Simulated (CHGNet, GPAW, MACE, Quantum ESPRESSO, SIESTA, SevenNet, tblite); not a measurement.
# GPAW runs on Pmmn (COD entry) TiNCl, displaced supercell (72 atoms)

Wanted: GPAW inputs and outputs for Pmmn (COD entry) TiNCl, displaced supercell (72 atoms), checked against a plane-wave reference.

Calculated with GPAW 26.7.0; the method is named at each step.

## Step 1: Starting point

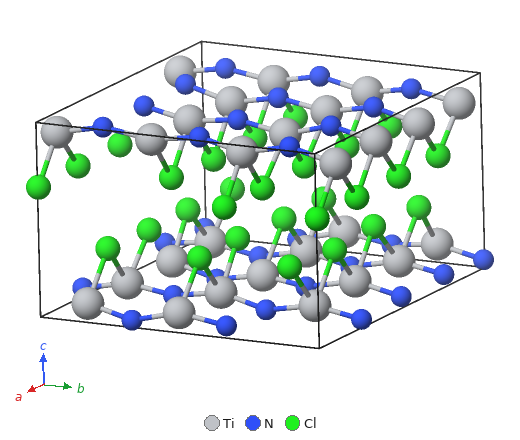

Start, viewed slightly off an axis; titanium light grey, nitrogen blue, chlorine green. Bonds to atoms that aren't drawn are left out. Some periodic images of atoms are drawn too.

The cell holds 72 atoms: 24 Ti, 24 N and 24 Cl. Its edges and angles: a = 13.553 Å, b = 12.283 Å, c = 7.803 Å, α = 90.0°, β = 90.0°, γ = 90.0°. It derives from TiNCl (Pmmn (measured, COD)), repeated 4×3×1. Pmmn (COD entry) TiNCl (cell 3.258, 3.937, 7.803, 90, 90, 90), 4 x 3 x 1 conventional cells, biaxial (x, y) strain +4 %; every coordinate displaced by a Gaussian of 0.03 Å. Then every atom was moved at random, 0.05 Å r.m.s. a Cartesian component.

The yardstick, on the same geometry:

- method: Kohn-Sham DFT, PBE, SSSP efficiency 1.3.0 pseudopotentials, plane waves (Quantum ESPRESSO 7.5); sssp-pbe-1.3.0-efficiency, cutoffs 60/480 Ry, Γ point
- r.m.s. force component: 0.8322 eV/Å
- longest force: 3.915 eV/Å
- pressure: -5.806 GPa
- gap (highest filled to lowest empty level): 0.6394 eV
- time: 19 min on 1 thread of Arm Neoverse V2, shared host
- CPU time: 19 min

## Step 2: PBE, LCAO dzp, h 0.18 Å

Method: Kohn-Sham DFT, PBE, PAW, atomic orbitals (dzp).

run.py

```python
import numpy as np
from ase.io import read
from gpaw import GPAW, FermiDirac

atoms = read("structure.xyz")
atoms.calc = GPAW(
    mode="lcao",
    basis="dzp",
    h=0.18,
    xc="PBE",
    kpts={"size": (1, 1, 1), "gamma": True},
    occupations=FermiDirac(0.05),
    maxiter=200,
    symmetry={"point_group": False},
    txt="gpaw.txt",
)
energy = atoms.get_potential_energy(force_consistent=True)
forces = atoms.get_forces()
print(f"energy {energy:.6f} eV")
print("forces (eV/A)")
for i, (a, f) in enumerate(zip(atoms, forces)):
    print(f"{i:4d} {a.symbol:2s} {f[0]:10.5f} {f[1]:10.5f} {f[2]:10.5f}")
print(f"Fermi level {atoms.calc.get_fermi_level():.4f} eV")
for k in range(len(atoms.calc.get_ibz_k_points())):
    for s in range(atoms.calc.get_number_of_spins()):
        e = atoms.calc.get_eigenvalues(kpt=k, spin=s)
        n = np.searchsorted(e, atoms.calc.get_fermi_level())
        print(f"k {k} spin {s} levels about the Fermi level:", np.round(e[max(n - 6, 0):n], 4).tolist(), "|", np.round(e[n:n + 6], 4).tolist())
```

structure.xyz

```xyz
72
Lattice="13.55328 0.00000 0.00000 0.00000 12.28344 0.00000 0.00000 0.00000 7.80300" Properties=species:S:1:pos:R:3 pbc="T T T"
Ti 13.48551 2.07013 0.74448
Ti 1.74377 12.26981 6.99859
N 1.70012 1.95982 7.33373
N 0.04771 12.25875 0.32094
Cl 1.70446 2.14149 2.51467
Cl 13.48863 0.01130 5.19446
Ti 0.02575 6.14025 0.80894
Ti 1.67125 4.06975 7.02668
N 1.71056 6.12526 7.44289
N 0.02616 4.05231 0.29893
Cl 1.70704 6.16923 2.53566
Cl 0.09216 4.11974 5.19305
Ti 0.05503 10.23174 0.74191
Ti 1.67451 8.19428 7.00085
N 1.75474 10.18371 7.36822
N 13.55220 8.20460 0.49018
Cl 1.70473 10.35973 2.62072
Cl 0.02968 8.25005 5.25579
Ti 3.53226 2.12626 0.82298
Ti 4.96890 12.21625 6.94592
N 5.05998 2.01227 7.50274
N 3.29290 12.26121 0.50400
Cl 5.19958 2.06018 2.50531
Cl 3.37287 12.17633 5.27779
Ti 3.34739 6.23532 0.83422
Ti 5.07625 4.03143 6.99188
N 5.06784 6.10487 7.38702
N 3.29860 4.11679 0.39101
Cl 5.01471 6.19761 2.52708
Cl 3.42139 4.12625 5.16996
Ti 3.35796 10.33197 0.86153
Ti 5.14916 8.27720 7.07802
N 5.04345 10.29365 7.43517
N 3.35552 8.18790 0.42441
Cl 5.03857 10.16258 2.63624
Cl 3.40445 8.18814 5.25197
Ti 6.61603 2.09445 0.79138
Ti 8.47473 12.23504 7.08419
N 8.46335 2.01719 7.44984
N 6.70413 12.21711 0.43658
Cl 8.59495 2.18080 2.52232
Cl 6.79141 12.28086 5.28560
Ti 6.80036 6.17697 0.69626
Ti 8.49669 4.03130 7.06515
N 8.48693 6.16309 7.32788
N 6.83587 4.16261 0.33959
Cl 8.57367 6.07158 2.58560
Cl 6.73110 4.08842 5.11175
Ti 6.77583 10.24156 0.86660
Ti 8.43000 8.21688 6.95872
N 8.43285 10.23849 7.48932
N 6.85403 8.10375 0.44235
Cl 8.54792 10.33271 2.55720
Cl 6.82435 8.13901 5.27327
Ti 10.16157 2.02689 0.76079
Ti 11.87715 0.00909 7.01154
[... 12 atom lines left out ...]
N 11.81358 10.23604 7.45631
N 10.21728 8.15068 0.32952
Cl 11.78756 10.09539 2.62368
Cl 10.19098 8.09958 5.20148
```

Run with:

```
$ OMP_NUM_THREADS=1 python run.py > output.txt
```

The log of the run:

```text
energy -493.879582 eV
forces (eV/A)
   0 Ti    1.26149   -0.75605   -0.94134
   1 Ti   -1.06652    1.04729    1.63679
   2 N     0.06311    0.90323    0.32883
   3 N    -0.78890   -0.15563    0.22558
   4 Cl    0.09915   -0.06543    0.43929
   5 Cl    0.13947   -0.09681   -0.16731
   6 Ti    0.30269    0.55001   -1.49405
   7 Ti    0.71791   -0.51459    0.12701
   8 N    -1.06848    0.52849    0.09636
   9 N    -0.89198    0.83874    0.98427
  10 Cl   -0.46616   -0.08974    1.09713
  11 Cl   -0.47948    0.08725    0.05926
  12 Ti   -0.13623    0.25752   -0.34375
  13 Ti    0.82787   -0.14248    1.42103
  14 N    -0.74525    0.17954    0.66161
  15 N     0.17380   -0.52170   -0.59472
  16 Cl   -0.32753   -0.10007    0.04953
  17 Cl   -0.05807   -0.06373   -0.48984
  18 Ti   -3.21324    0.08353   -1.09762
  19 Ti    1.62584   -0.63638    2.79822
  20 N    -0.10224    0.37511   -1.48710
  21 N     1.04788    0.23513   -0.71730
  22 Cl   -0.73389    0.03612    2.42990
  23 Cl    0.01808    0.05892   -1.52719
[...]
64 Cl    0.44625   -0.07949    0.40625
  65 Cl    0.35360    0.00945    0.61611
  66 Ti   -0.85519   -1.31108    0.24353
  67 Ti   -1.35946   -0.17764    0.76091
  68 N     1.24487    0.63553   -0.46964
  69 N    -0.68662    0.62503    0.23982
  70 Cl    0.35275    0.25144   -0.37545
  71 Cl    0.06979    0.18878   -0.07826
Fermi level 3.8945 eV
k 0 spin 0 levels about the Fermi level: [2.5602, 2.6472, 2.681, 2.7592, 2.8238, 3.6003] | [4.1887, 4.7797, 4.8388, 4.8762, 4.9272, 4.935]
```

gpaw.txt:

```text
Input parameters:
  mode=LCAO(),
  basis={'default': 'dzp'},
  h=0.18,
  kpts=MonkhorstPack(size=(1, 1, 1), gamma=True),
  maxiter=200,
  occupations=Occupations(name='fermi-dirac', width=0.05, fixmagmom=False),
  symmetry=Symmetry(point_group=False),
  xc=XC(name='PBE')
Unit cell  # Å
| periodic |         x |         y |        z |   lengths |    angles |
|----------|-----------|-----------|----------|-----------|-----------|
|      yes | 13.553280 |  0.000000 | 0.000000 | 13.553280 | 90.000000 |
|      yes |  0.000000 | 12.283440 | 0.000000 | 12.283440 | 90.000000 |
|      yes |  0.000000 |  0.000000 | 7.803000 |  7.803000 | 90.000000 |
Number of symmetries: 1
Symmetry operations  # r_c * U_cc + t_c -> r_c
|   | kind |            matrix            |
|---|------|------------------------------|
| 0 |  E   |  1, 0, 0,  0, 1, 0,  0, 0, 1 |
BZ-sampling:
  Number of BZ points: 1
  Number of IBZ points: 1
  Monkhorst-Pack size: [1, 1, 1]
  Monkhorst-Pack shift: [0, 0, 0]
[... lines left out ...]
  Fermi-Dirac:
    width: 0.0500  # eV
FastPoissonSolver using
    Stencil: 6*3+1=19 point O(h^6) finite-difference Laplacian
xc functional:
  name: PBE with 2 nearest neighbor stencil
interpolation: tri-quintic # 5. degree polynomial
convergence criteria:
- Maximum [total energy] change in last 3 cyles: 0.0005 eV / valence electron
- Maximum integral of absolute [dens]ity change: 0.0001 electrons / valence electron
- Maximum integral of absolute [eigenst]ate change: 4e-08 eV^2 / valence electron
maximum number of iterations: 200
SCF iterations
|iter     |      energy | eigst |  dens |
|---------|-------------|-------|-------|
|iter:   1| -568.757861 |      c|       |
|iter:   2| -540.351339 |      c| -0.91 |
|iter:   3| -499.020670 |      c| -0.98 |
|iter:   4| -495.399376 |      c| -1.37 |
[...]
|iter:   8| -493.914065 |      c| -2.10 |
|iter:   9| -493.883360 |      c| -2.58 |
|iter:  10| -493.880616c|      c| -2.92 |
|iter:  11| -493.877860c|      c| -3.09 |
|iter:  12| -493.877709c|      c| -3.61 |
|iter:  13| -493.877686c|      c| -3.85 |
|iter:  14| -493.877670c|      c| -4.17c|
Converged in 14 steps
Energy contributions relative to reference atoms: (reference = -894256.444359)
Energy contributions:
  Kinetic:         439.270126
  Coulomb:        -535.857891
  Zero:             11.759593
  External:          0.000000
  Xc:             -409.047586
  Entropy:          -0.003823
  Spinorbit:         0.000000
  ----------------------------
  Free energy:    -493.879582
  Extrapolated:   -493.877670
dipole moment: (-118.610825, 212.144893, 6.638940)  # |e|*Ang
Fermi level: 3.895
Eigenvalues  # (at kpt = [0.000, 0.000, 0.000])
| band index |      eig [eV] | occ [0-2] |
|------------|---------------|-----------|
|          0 |       -54.156 |     2.000 |
|        ... |               |           |
|        280 |         2.485 |     2.000 |
|        281 |         2.536 |     2.000 |
[...]
|        295 |         4.985 |     0.000 |
|        ... |               |           |
|        349 |         6.230 |     0.000 |
Gap: 0.588 eV
Transition (v -> c):
  (s=0, k=0, n=287, [0.00, 0.00, 0.00]) -> (s=0, k=0, n=288, [0.00, 0.00, 0.00])
No difference between direct/indirect transitions
```

Hardware: 1 thread of Arm Neoverse V2, shared host.

Banners, paths, timers and routine set-up lines are dropped from the logs unmarked, and long logs keep their key lines alone; longer cuts are marked.

Against the reference:

- r.m.s. force component: 0.8392 eV/Å
- r.m.s. difference of force components: 115.3 meV/Å
- longest difference of force vectors: 412.5 meV/Å
- force difference over r.m.s. force: 13.86 %
- slope of forces against the reference's: 0.9989
- correlation of force components: 0.9905
- gap (highest filled to lowest empty level): 0.5884 eV
- gap difference: -0.051 eV

Length of the force difference by element (eV/Å):

| element | atoms | mean | most |
| --- | --- | --- | --- |
| Cl | 24 | 0.14 | 0.28 |
| N | 24 | 0.23 | 0.41 |
| Ti | 24 | 0.20 | 0.28 |

Levels nearest the highest filled one (eV from it): -1.04, -0.95, -0.92, -0.84, -0.78, 0.00, 0.59, 1.18, 1.24, 1.28, 1.33, 1.33.

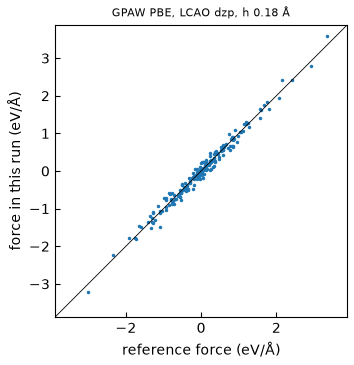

Force components against those of the reference; the line marks equality.

Local excerpt of 12 atoms (numbers count through the whole input) about Ti2, picked at random; x, y, z are measured from there.

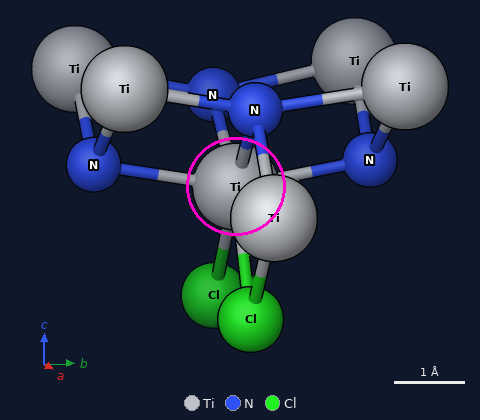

The atoms of the table, within 3.2 Å (arrows a, b, c point along x, y, z); some may hide others; the central atom is ringed.

| atom | x | y | z | distance (Å) | Fx | Fy | Fz (eV/Å) |
| --- | --- | --- | --- | --- | --- | --- | --- |
| Ti2 | 0.00 | 0.00 | 0.00 | 0.00 | -1.07 | 1.05 | 1.64 |
| N3 | -0.04 | 1.97 | 0.34 | 2.00 | 0.06 | 0.90 | 0.33 |
| N22 | 1.55 | -0.01 | 1.31 | 2.03 | 1.05 | 0.24 | -0.72 |
| N4 | -1.70 | -0.01 | 1.13 | 2.04 | -0.79 | -0.16 | 0.23 |
| N15 | 0.01 | -2.09 | 0.37 | 2.12 | -0.75 | 0.18 | 0.66 |
| Cl24 | 1.63 | -0.09 | -1.72 | 2.37 | 0.02 | 0.06 | -1.53 |
| Cl6 | -1.81 | 0.02 | -1.80 | 2.55 | 0.14 | -0.10 | -0.17 |
| Ti31 | 1.61 | -1.94 | 1.67 | 3.02 | -0.11 | -0.68 | -1.20 |
| Ti13 | -1.69 | -2.04 | 1.55 | 3.07 | -0.14 | 0.26 | -0.34 |
| Ti1 | -1.81 | 2.08 | 1.55 | 3.17 | 1.26 | -0.76 | -0.94 |
| Ti20 | 3.23 | -0.05 | -0.05 | 3.23 | 1.63 | -0.64 | 2.80 |
| Ti19 | 1.79 | 2.14 | 1.63 | 3.23 | -3.21 | 0.08 | -1.10 |

Atoms are counted from 1 here, from 0 in the log.

Forces lie 14 % from the reference's.

## Step 3: PBE, LCAO szp(dzp), h 0.18 Å

Method: Kohn-Sham DFT, PBE, PAW, atomic orbitals (szp(dzp)).

run.py: that of step 2 with these lines changed.

```diff
@@ -7,3 +7,3 @@
     mode="lcao",
-    basis="dzp",
+    basis="szp(dzp)",
     h=0.18,
```

structure.xyz is that of step 2.

The log of the run:

```text
energy -486.450401 eV
forces (eV/A)
   0 Ti    1.34791   -0.78065   -0.87322
   1 Ti   -1.12582    1.00816    1.61850
   2 N     0.06241    0.94600    0.39330
   3 N    -0.78925   -0.13535    0.16956
   4 Cl    0.09977   -0.06590    0.43137
   5 Cl    0.15032   -0.10373   -0.19246
   6 Ti    0.28071    0.52974   -1.48970
   7 Ti    0.75581   -0.52632    0.03401
   8 N    -1.09195    0.54475    0.15443
   9 N    -0.91899    0.87957    0.97736
  10 Cl   -0.47749   -0.09641    1.18491
  11 Cl   -0.48797    0.08818    0.03620
  12 Ti   -0.12031    0.24770   -0.28904
  13 Ti    0.86422   -0.19795    1.37309
  14 N    -0.75339    0.22671    0.71727
  15 N     0.16415   -0.53955   -0.65135
  16 Cl   -0.33745   -0.09494    0.09794
  17 Cl   -0.07242   -0.05976   -0.54325
  18 Ti   -3.36811    0.08857   -1.05181
  19 Ti    1.71432   -0.59364    2.81221
  20 N    -0.12445    0.32845   -1.52833
  21 N     1.04535    0.32367   -0.77490
  22 Cl   -0.78040    0.02861    2.61859
  23 Cl   -0.00819    0.04884   -1.64780
[...]
64 Cl    0.45785   -0.07656    0.45166
  65 Cl    0.35870    0.01048    0.59048
  66 Ti   -0.89169   -1.32566    0.33210
  67 Ti   -1.35352   -0.14948    0.69420
  68 N     1.29356    0.62932   -0.45396
  69 N    -0.74864    0.66812    0.18840
  70 Cl    0.35535    0.24622   -0.35828
  71 Cl    0.07205    0.18700   -0.08494
Fermi level 3.8602 eV
k 0 spin 0 levels about the Fermi level: [2.5562, 2.6524, 2.6757, 2.762, 2.8402, 3.6111] | [4.1092, 4.7412, 4.8008, 4.8357, 4.8792, 4.8876]
```

gpaw.txt:

```text
Input parameters:
  mode=LCAO(),
  basis={'default': 'szp(dzp)'},
  h=0.18,
  kpts=MonkhorstPack(size=(1, 1, 1), gamma=True),
  maxiter=200,
  occupations=Occupations(name='fermi-dirac', width=0.05, fixmagmom=False),
  symmetry=Symmetry(point_group=False),
  xc=XC(name='PBE')
Unit cell  # Å
| periodic |         x |         y |        z |   lengths |    angles |
[... lines left out ...]
  Fermi-Dirac:
[... lines left out ...]
convergence criteria:
- Maximum [total energy] change in last 3 cyles: 0.0005 eV / valence electron
[... lines left out ...]
Converged in 14 steps
[... lines left out ...]
  Free energy:    -486.450401
  Extrapolated:   -486.446320
dipole moment: (-118.694721, 212.318004, 6.639201)  # |e|*Ang
Fermi level: 3.860
Eigenvalues  # (at kpt = [0.000, 0.000, 0.000])
| band index |      eig [eV] | occ [0-2] |
|------------|---------------|-----------|
|          0 |       -54.233 |     2.000 |
|        ... |               |           |
|        280 |         2.487 |     2.000 |
|        281 |         2.530 |     2.000 |
[...]
|        295 |         4.941 |     0.000 |
|        ... |               |           |
|        349 |         6.189 |     0.000 |
Gap: 0.498 eV
Transition (v -> c):
  (s=0, k=0, n=287, [0.00, 0.00, 0.00]) -> (s=0, k=0, n=288, [0.00, 0.00, 0.00])
No difference between direct/indirect transitions
```

Against the reference:

```yaml
r_m_s_force_component: 0.8609 eV/Å
r_m_s_difference_of_force_components: 140.4 meV/Å
longest_difference_of_force_vectors: 522.4 meV/Å
force_difference_over_r_m_s_force: 16.88 %
slope_of_forces_against_the_reference_s: 1.021
correlation_of_force_components: 0.9868
spacing_of_highest_filled_and_lowest_empty_level: 0.4981 eV
gap_difference: -0.1413 eV
```

This is a coarse setting, run to see what it loses.

Against the first run (14 %), the force difference from the reference is 17 %, with 816 basis functions against 1320: the smaller basis costs accuracy.

## Step 4: Side by side

Differences are against the plane-wave reference, forces as r.m.s. over components; share is that over the reference's r.m.s. force, slope the least-squares factor from reference forces to these. Total energies of different programs have different zeros and aren't compared.

| run | Δ force, r.m.s. (meV/Å) | share (%) | slope | Δ gap (eV) | cores | CPU time | memory (GiB) |
| --- | --- | --- | --- | --- | --- | --- | --- |
| reference | - | - | - | - | 1 | 19 min | 4.0 |
| GPAW PBE, LCAO dzp, h 0.18 Å | 115 | 13.9 | 0.999 | -0.051 | 1 | - | - |
| GPAW PBE, LCAO szp(dzp), h 0.18 Å (coarse) | 140 | 16.9 | 1.021 | -0.141 | 1 | - | - |

Rows marked coarse were listed beforehand as settings not expected to be converged; some can still land near the reference.

CPU time is summed over cores on a shared host, where runs went side by side, so it is rough. Memory under MPI is the largest rank's times the ranks.

A second geometry, displaced anew (every atom was moved at random, 0.04 Å r.m.s. a Cartesian component), gives an energy difference that all programs can be tested on. The reference puts it at -7.246 meV/atom.

| run | energy less the first geometry's (meV/atom) | error (meV/atom) | force share at the second geometry (%) |
| --- | --- | --- | --- |
| GPAW PBE, LCAO dzp, h 0.18 Å | -8.121 | -0.875 | 14.5 |
| GPAW PBE, LCAO szp(dzp), h 0.18 Å | -8.231 | -0.985 | 17.3 |

## Step 5: Results

| Quantity | Value |
| --- | --- |
| nearest in forces | GPAW PBE, LCAO dzp, h 0.18 Å, 14 % |

**Reading.** The PBE run in local orbitals, coarse settings apart, differs by 14 % (GPAW PBE, LCAO dzp, h 0.18 Å); basis, grid and potentials can all enter. Runs with settings chosen to be coarse differ by 17 % (GPAW PBE, LCAO szp(dzp), h 0.18 Å), their programs' other errors included. Of the electronic-structure runs, GPAW PBE, LCAO dzp, h 0.18 Å comes nearest, at 14 %. At the same functional, gaps differ from the reference's 0.639 eV by between -0.14 and -0.05 eV. These are spacings on the run's k-points, which needn't hold the band edges. The energy difference between the two geometries, -7.25 meV/atom in the reference, is met best by GPAW PBE, LCAO dzp, h 0.18 Å (-0.875) and worst by GPAW PBE, LCAO szp(dzp), h 0.18 Å (coarse) (-0.985). The reference's stress is far from hydrostatic: its diagonal is -7.7, -10.2, 0.4 GPa, compression counted positive. The reference's pressure of -5.8 GPa belongs to a cell and atoms that aren't relaxed at this level. The runs have no spin polarisation, so any moments at edges, vacancies or dangling bonds can't form. The electronic-structure runs sample only Γ, in a cell whose shortest periodic width is 8 Å.

[Also dropped from logs without a mark: logging warnings of Python, and SIESTA's first energy breakdown and zero terms.]

[Logs are printed without paths, hosts, clocks, repeated set-up lines and the standing remarks that a program may print on its own settings, such as how far it seeks lower states.]

[Hosts, paths, dates, database ids (printed as entryN), source tags and the programs' standing remarks are cut or masked in the printed files.]
